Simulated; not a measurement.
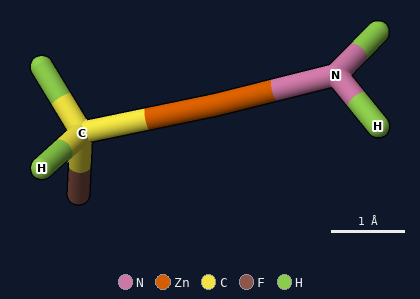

*The input geometry (stick view, seen at a tilt). Sticks mark near contacts.*

# Molecular dynamics of CH₄FNZn (part 1 of 2)

The run: molecular dynamics of CH₄FNZn, SMILES [NH2][Zn][CH2]F. Method and program: UKS revPBE/def2-SVP.

The geometry comes from this level: PBE0-D4/def2-TZVP. Figures and captions count atoms from 1; the log counts them from 0 in places.

**Input file**
```yaml
crystal:
  periodic: [false, false, false]
  atoms:
    - {symbol: N, position_ang: [-0.743429, 1.970740, -0.441509]}
    - {symbol: Zn, position_ang: [-0.082027, 0.323414, -0.059250]}
    - {symbol: C, position_ang: [0.736326, -1.394233, 0.381862]}
    - {symbol: F, position_ang: [-0.175080, -2.436749, 0.181181]}
    - {symbol: H, position_ang: [-0.950158, 2.211153, -1.399851]}
    - {symbol: H, position_ang: [-1.460601, 2.365268, 0.149211]}
    - {symbol: H, position_ang: [1.060541, -1.437938, 1.426721]}
    - {symbol: H, position_ang: [1.614428, -1.601655, -0.238344]}
basis:
  gaussian: {orbitals: def2-SVP}
magnetization: {spin_polarized: true, initial_magnetization: 0}
hamiltonian: {xc: {name: revPBE}}
md: {timestep: 0.5 fs, n_steps: 50, ensemble: nvt_langevin, temperature: 1000, initial_velocities: maxwell_boltzmann, friction: 0.01, seed: 940}
```

Hardware: 2 threads of Arm Neoverse V2, 23 GiB of memory available, shared host.

Run as:
```bash
dft run in.yaml --threads 2 --pin off --events-out ev --progress --plain --max-ram 4352MiB
```

**Log**
```
Functional definition: revPBE
  name "revPBE"
  cite "Zhang & Yang, Phys. Rev. Lett. 80, 890 (1998) doi:10.1103/PhysRevLett.80.890"
  cite "Perdew, Burke & Ernzerhof, Phys. Rev. Lett. 77, 3865 (1996) doi:10.1103/PhysRevLett.77.3865"
  parameter kappa = 1.245
  parameter beta = 0.06672455060314922
  exchange = pbe_x(kappa = kappa, mu = beta*pi^2/3)
  correlation = pbe_c(beta = beta)
1068 factors; their error is unknown
mean field evaluation 1: about -53697.0236 eV, gradient 6.3e1 eV
mean field evaluation 2: about -53636.6557 eV, gradient 1.2e2 eV
mean field evaluation 4: about -53711.4238 eV, gradient 1.3e1 eV
mean field evaluation 8: about -53712.1139 eV, gradient 1.8e-1 eV
mean field evaluation 16: about -53712.0580 eV, gradient 6.2e-4 eV
mean field -53712.05795573 eV, -1973.8817225326 hartree, gradient 1.7e-5 eV, S^2 0.000000; 0 other end points of the search recorded, 0 dependent functions left out
the calculation of the forces begins
reference -53712.05800890 eV, -1973.8817244866 hartree; 28, 28 occupied and 65, 65 virtual orbitals, 1068 factors
md step     0: t =     0.00 fs  T =   875.0 K  F+E_penalty+E_count = -53712.05795573 eV  E_kin = 0.904820 eV  (31 SCF iters)
these checks for a lower state are left out or cut short: starts, cluster_reference, orbital_swaps, neighbouring_geometries, increment
1068 factors; their error is unknown
mean field -53712.04942611 eV, -1973.8814090749 hartree, gradient 1.5e-5 eV, S^2 0.000000; 0 other end points of the search recorded, 0 dependent functions left out
the calculation of the forces begins
reference -53712.04947938 eV, -1973.8814110326 hartree; 28, 28 occupied and 65, 65 virtual orbitals, 1068 factors
md step     1: t =     0.50 fs  T =   936.6 K  F+E_penalty+E_count = -53712.04942611 eV  E_kin = 0.968483 eV  (31 SCF iters)
[... from here on the SCF iterations and repeated set-up lines of each step are left out, up to the last step ...]
md step     2: t =     1.00 fs  T =   883.8 K  F+E_penalty+E_count = -53711.99925283 eV  E_kin = 0.913938 eV  (30 SCF iters)
md step     3: t =     1.50 fs  T =   863.6 K  F+E_penalty+E_count = -53711.92844824 eV  E_kin = 0.893060 eV  (30 SCF iters)
md step     4: t =     2.00 fs  T =   857.4 K  F+E_penalty+E_count = -53711.86338059 eV  E_kin = 0.886603 eV  (30 SCF iters)
md step     5: t =     2.50 fs  T =   849.4 K  F+E_penalty+E_count = -53711.81797685 eV  E_kin = 0.878362 eV  (30 SCF iters)
md step     6: t =     3.00 fs  T =   801.2 K  F+E_penalty+E_count = -53711.79242233 eV  E_kin = 0.828535 eV  (30 SCF iters)
md step     7: t =     3.50 fs  T =   855.5 K  F+E_penalty+E_count = -53711.77886178 eV  E_kin = 0.884629 eV  (31 SCF iters)
md step     8: t =     4.00 fs  T =   788.3 K  F+E_penalty+E_count = -53711.77159497 eV  E_kin = 0.815199 eV  (30 SCF iters)
md step     9: t =     4.50 fs  T =   831.6 K  F+E_penalty+E_count = -53711.76638157 eV  E_kin = 0.859945 eV  (31 SCF iters)
md step    10: t =     5.00 fs  T =   801.2 K  F+E_penalty+E_count = -53711.75846803 eV  E_kin = 0.828486 eV  (32 SCF iters)
md step    11: t =     5.50 fs  T =   817.8 K  F+E_penalty+E_count = -53711.74838369 eV  E_kin = 0.845703 eV  (31 SCF iters)
md step    12: t =     6.00 fs  T =   773.3 K  F+E_penalty+E_count = -53711.73358516 eV  E_kin = 0.799649 eV  (31 SCF iters)
md step    13: t =     6.50 fs  T =   746.7 K  F+E_penalty+E_count = -53711.70934309 eV  E_kin = 0.772127 eV  (31 SCF iters)
md step    14: t =     7.00 fs  T =   763.9 K  F+E_penalty+E_count = -53711.67711369 eV  E_kin = 0.789888 eV  (31 SCF iters)
md step    15: t =     7.50 fs  T =   759.0 K  F+E_penalty+E_count = -53711.64140267 eV  E_kin = 0.784838 eV  (31 SCF iters)
md step    16: t =     8.00 fs  T =   776.9 K  F+E_penalty+E_count = -53711.60560299 eV  E_kin = 0.803350 eV  (31 SCF iters)
md step    17: t =     8.50 fs  T =   733.1 K  F+E_penalty+E_count = -53711.58487609 eV  E_kin = 0.758120 eV  (31 SCF iters)
md step    18: t =     9.00 fs  T =   685.5 K  F+E_penalty+E_count = -53711.59387793 eV  E_kin = 0.708893 eV  (30 SCF iters)
md step    19: t =     9.50 fs  T =   703.9 K  F+E_penalty+E_count = -53711.62451290 eV  E_kin = 0.727907 eV  (31 SCF iters)
md step    20: t =    10.00 fs  T =   707.4 K  F+E_penalty+E_count = -53711.65656445 eV  E_kin = 0.731530 eV  (31 SCF iters)
md step    21: t =    10.50 fs  T =   705.9 K  F+E_penalty+E_count = -53711.67338117 eV  E_kin = 0.729993 eV  (31 SCF iters)
md step    22: t =    11.00 fs  T =   719.5 K  F+E_penalty+E_count = -53711.66864607 eV  E_kin = 0.744054 eV  (31 SCF iters)
md step    23: t =    11.50 fs  T =   725.5 K  F+E_penalty+E_count = -53711.64294293 eV  E_kin = 0.750210 eV  (31 SCF iters)
md step    24: t =    12.00 fs  T =   663.7 K  F+E_penalty+E_count = -53711.60350667 eV  E_kin = 0.686359 eV  (31 SCF iters)
md step    25: t =    12.50 fs  T =   619.5 K  F+E_penalty+E_count = -53711.56427283 eV  E_kin = 0.640591 eV  (32 SCF iters)
md step    26: t =    13.00 fs  T =   642.9 K  F+E_penalty+E_count = -53711.53601686 eV  E_kin = 0.664842 eV  (32 SCF iters)
md step    27: t =    13.50 fs  T =   642.3 K  F+E_penalty+E_count = -53711.52142492 eV  E_kin = 0.664231 eV  (31 SCF iters)
md step    28: t =    14.00 fs  T =   606.1 K  F+E_penalty+E_count = -53711.52150195 eV  E_kin = 0.626712 eV  (31 SCF iters)
md step    29: t =    14.50 fs  T =   641.7 K  F+E_penalty+E_count = -53711.53315432 eV  E_kin = 0.663590 eV  (32 SCF iters)
md step    30: t =    15.00 fs  T =   583.1 K  F+E_penalty+E_count = -53711.54207383 eV  E_kin = 0.602942 eV  (32 SCF iters)
md step    31: t =    15.50 fs  T =   576.3 K  F+E_penalty+E_count = -53711.54306294 eV  E_kin = 0.595914 eV  (32 SCF iters)
md step    32: t =    16.00 fs  T =   585.7 K  F+E_penalty+E_count = -53711.53084667 eV  E_kin = 0.605701 eV  (32 SCF iters)
md step    33: t =    16.50 fs  T =   509.5 K  F+E_penalty+E_count = -53711.49954236 eV  E_kin = 0.526890 eV  (32 SCF iters)
md step    34: t =    17.00 fs  T =   475.3 K  F+E_penalty+E_count = -53711.45267676 eV  E_kin = 0.491549 eV  (31 SCF iters)
md step    35: t =    17.50 fs  T =   412.1 K  F+E_penalty+E_count = -53711.40431552 eV  E_kin = 0.426178 eV  (31 SCF iters)
md step    36: t =    18.00 fs  T =   350.1 K  F+E_penalty+E_count = -53711.38080716 eV  E_kin = 0.362039 eV  (31 SCF iters)
md step    37: t =    18.50 fs  T =   354.7 K  F+E_penalty+E_count = -53711.38937193 eV  E_kin = 0.366747 eV  (32 SCF iters)
md step    38: t =    19.00 fs  T =   391.1 K  F+E_penalty+E_count = -53711.42260435 eV  E_kin = 0.404457 eV  (31 SCF iters)
md step    39: t =    19.50 fs  T =   479.9 K  F+E_penalty+E_count = -53711.47427859 eV  E_kin = 0.496272 eV  (31 SCF iters)
md step    40: t =    20.00 fs  T =   468.6 K  F+E_penalty+E_count = -53711.52860808 eV  E_kin = 0.484564 eV  (31 SCF iters)
md step    41: t =    20.50 fs  T =   527.0 K  F+E_penalty+E_count = -53711.57490820 eV  E_kin = 0.544914 eV  (31 SCF iters)
md step    42: t =    21.00 fs  T =   496.3 K  F+E_penalty+E_count = -53711.60918612 eV  E_kin = 0.513199 eV  (31 SCF iters)
md step    43: t =    21.50 fs  T =   514.2 K  F+E_penalty+E_count = -53711.63671389 eV  E_kin = 0.531702 eV  (32 SCF iters)
md step    44: t =    22.00 fs  T =   580.9 K  F+E_penalty+E_count = -53711.66035522 eV  E_kin = 0.600684 eV  (32 SCF iters)
md step    45: t =    22.50 fs  T =   604.6 K  F+E_penalty+E_count = -53711.68435100 eV  E_kin = 0.625167 eV  (30 SCF iters)
md step    46: t =    23.00 fs  T =   629.2 K  F+E_penalty+E_count = -53711.71669098 eV  E_kin = 0.650655 eV  (30 SCF iters)
md step    47: t =    23.50 fs  T =   662.4 K  F+E_penalty+E_count = -53711.75758159 eV  E_kin = 0.684929 eV  (30 SCF iters)
md step    48: t =    24.00 fs  T =   728.7 K  F+E_penalty+E_count = -53711.80807300 eV  E_kin = 0.753568 eV  (31 SCF iters)
md step    49: t =    24.50 fs  T =   686.5 K  F+E_penalty+E_count = -53711.86212581 eV  E_kin = 0.709894 eV  (32 SCF iters)
these checks for a lower state are left out or cut short: starts, cluster_reference, orbital_swaps, neighbouring_geometries, increment
1068 factors; their error is unknown
mean field -53711.90740274 eV, -1973.8761898124 hartree, gradient 1.4e-5 eV, S^2 0.000000; 0 other end points of the search recorded, 0 dependent functions left out
the calculation of the forces begins
reference -53711.90745574 eV, -1973.8761917600 hartree; 28, 28 occupied and 65, 65 virtual orbitals, 1068 factors
1068 factors; their error is unknown
mean field evaluation 416: about -53707.9918 eV, gradient 2.6e1 eV
mean field -53711.90740274 eV, -1973.8761898124 hartree, gradient 1.4e-5 eV, S^2 0.000000; 1 other end points of the search recorded, 0 dependent functions left out
the calculation of the forces begins
reference -53711.90745574 eV, -1973.8761917600 hartree; 28, 28 occupied and 65, 65 virtual orbitals, 1068 factors
md step    50: t =    25.00 fs  T =   691.2 K  F+E_penalty+E_count = -53711.90740274 eV  E_kin = 0.714742 eV  (32 SCF iters)
```

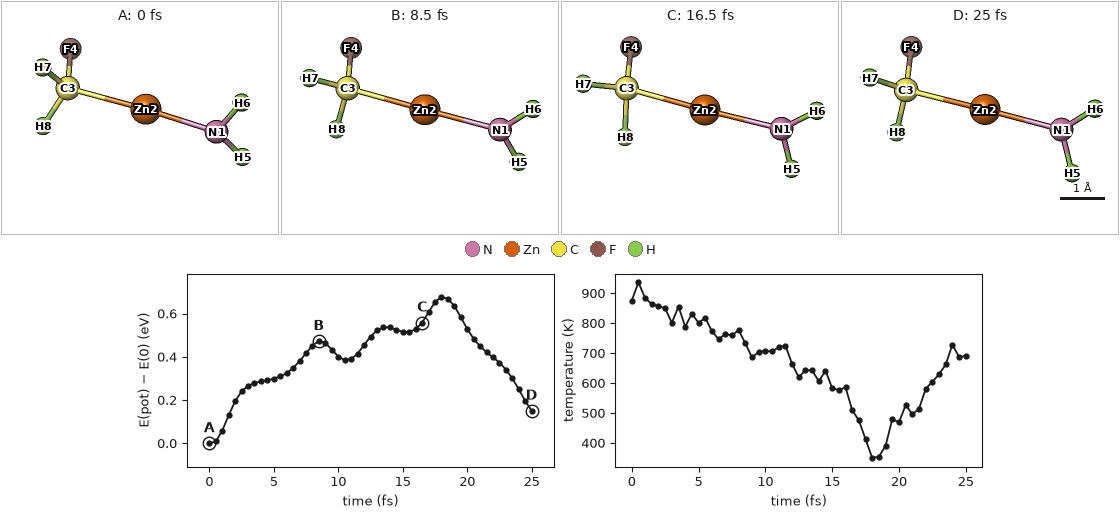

*Frames of the molecular dynamics (ball-and-stick, seen at a tilt) above the curves, on which the letters mark them.*

The trajectory kept here has 51 frames over 25 fs. The temperature starts at 875 K, ranges from 350 to 937 K and averages 556 K over the second half. The potential energy ends 0.151 eV above its first value. After an unweighted best fit of the last frame on the first, the root-mean-square displacement is 0.29 Å.

```
Total energy: -53711.90745574 eV, -1973.8761917600 hartree
Atom 0 at    -0.942271     1.874207    -0.486250 Å, force    -0.541807     0.919963     0.067220 eV/Å
Atom 1 at    -0.021816     0.373028     0.029420 Å, force    -0.128822    -0.384148     0.287517 eV/Å
Atom 2 at     0.729406    -1.513304     0.197842 Å, force    -0.040314     0.691267     0.449722 eV/Å
Atom 3 at    -0.300961    -2.465759     0.257996 Å, force     0.203894     0.074621     0.056510 eV/Å
Atom 4 at    -0.616421     2.348180    -1.350830 Å, force    -0.238569    -0.077206     0.510188 eV/Å
Atom 5 at    -1.549054     2.543568     0.068950 Å, force     0.979539    -0.957025    -0.647693 eV/Å
Atom 6 at     1.475855    -1.697813     1.045378 Å, force    -0.559927     0.135968    -0.772052 eV/Å
Atom 7 at     1.231056    -1.593058    -0.791853 Å, force     0.326007    -0.403441     0.048589 eV/Å
Dipole moment:     0.292391     0.375273    -0.005764 e Å
```

**Trajectory as extended XYZ (Å, eV, eV/Å), 25 of the 51 frames kept, from step=0 to step=50**
```
8
Properties=species:S:1:pos:R:3:forces:R:3 step=0 time_fs=0.0 energy=-53712.05796 temperature=875.0
N    -0.7434    1.9707   -0.4415    0.6004  -0.0854   0.2062
Zn   -0.0820    0.3234   -0.0592    0.0565  -0.0173   0.0204
C     0.7363   -1.3942    0.3819   -0.5152   0.0094  -0.1723
F    -0.1751   -2.4367    0.1812   -0.3096  -0.3754  -0.0661
H    -0.9502    2.2112   -1.3999   -0.1946   0.1729  -0.6683
H    -1.4606    2.3653    0.1492   -0.5410   0.2780   0.3813
H     1.0605   -1.4379    1.4267    0.2881   0.0574   0.6410
H     1.6144   -1.6017   -0.2383    0.6154  -0.0394  -0.3424
8
Properties=species:S:1:pos:R:3:forces:R:3 step=2 time_fs=1.0 energy=-53711.99925 temperature=883.8
N    -0.7524    1.9684   -0.4432   -0.4375   0.6903  -0.3062
Zn   -0.0785    0.3235   -0.0566   -0.0949   0.1486   0.1044
C     0.7366   -1.3896    0.3794   -1.2379  -0.1674   1.3792
F    -0.1791   -2.4387    0.1781   -0.4008  -0.2350   0.0756
H    -0.9398    2.2182   -1.4350    0.0256  -0.1294   0.5639
H    -1.4926    2.4041    0.1422    0.3662  -0.3029  -0.3553
H     1.1082   -1.4702    1.4423   -0.0198   0.1728  -0.3995
H     1.5388   -1.6071   -0.2764    1.7991  -0.1770  -1.0622
8
Properties=species:S:1:pos:R:3:forces:R:3 step=4 time_fs=2.0 energy=-53711.86338 temperature=857.4
N    -0.7625    1.9670   -0.4459   -1.0048   1.1570  -0.6387
Zn   -0.0749    0.3239   -0.0537   -0.2465   0.3297   0.1802
C     0.7359   -1.3856    0.3790   -1.3657  -0.4405   2.1335
F    -0.1844   -2.4408    0.1754   -0.4732  -0.1053   0.2630
H    -0.9297    2.2218   -1.4628    0.1122  -0.3040   1.3109
H    -1.5191    2.4370    0.1320    0.9385  -0.7211  -0.7801
H     1.1596   -1.4985    1.4479   -0.2764   0.2649  -1.0806
H     1.4735   -1.6123   -0.3272    2.3160  -0.1806  -1.3884
8
Properties=species:S:1:pos:R:3:forces:R:3 step=6 time_fs=3.0 energy=-53711.79242 temperature=801.2
N    -0.7742    1.9651   -0.4500   -1.2193   1.3660  -0.8476
Zn   -0.0707    0.3249   -0.0507   -0.3803   0.4872   0.2400
C     0.7341   -1.3829    0.3794   -0.6325  -0.9389   1.6335
F    -0.1922   -2.4430    0.1720   -0.4839   0.0274   0.4446
H    -0.9184    2.2253   -1.4809    0.1332  -0.3967   1.6590
H    -1.5425    2.4593    0.1129    1.2168  -0.9585  -0.9224
H     1.2034   -1.5244    1.4437   -0.4446   0.3259  -1.4676
H     1.4307   -1.6181   -0.3949    1.8106   0.0876  -0.7395
8
Properties=species:S:1:pos:R:3:forces:R:3 step=8 time_fs=4.0 energy=-53711.77159 temperature=788.3
N    -0.7863    1.9631   -0.4534   -1.1124   1.2887  -0.8604
Zn   -0.0666    0.3266   -0.0471   -0.4895   0.6129   0.2909
C     0.7324   -1.3809    0.3807    0.2578  -1.4825   0.4463
F    -0.2010   -2.4464    0.1705   -0.3917   0.1976   0.6173
H    -0.9066    2.2261   -1.4831    0.1187  -0.3898   1.5376
H    -1.5583    2.4738    0.0851    1.2015  -1.0041  -0.7915
H     1.2476   -1.5453    1.4267   -0.5719   0.3426  -1.5911
H     1.4055   -1.6227   -0.4677    0.9874   0.4346   0.3508
8
Properties=species:S:1:pos:R:3:forces:R:3 step=10 time_fs=5.0 energy=-53711.75847 temperature=801.2
N    -0.7995    1.9612   -0.4587   -0.7003   0.8738  -0.5171
Zn   -0.0623    0.3288   -0.0437   -0.5754   0.7289   0.3361
C     0.7308   -1.3798    0.3824    0.7778  -1.8771  -0.8110
F    -0.2082   -2.4498    0.1701   -0.3219   0.3252   0.7440
H    -0.8929    2.2237   -1.4701    0.0776  -0.2463   0.8482
H    -1.5631    2.4853    0.0505    0.9080  -0.8641  -0.4466
H     1.2848   -1.5701    1.3929   -0.5685   0.3536  -1.3987
H     1.3859   -1.6272   -0.5336    0.4026   0.7058   1.2451
```

Timing: the run behind this (8 atoms in its input) took 1.7 min on 2 threads of Arm Neoverse V2. The machine was shared, and the program was a development build.
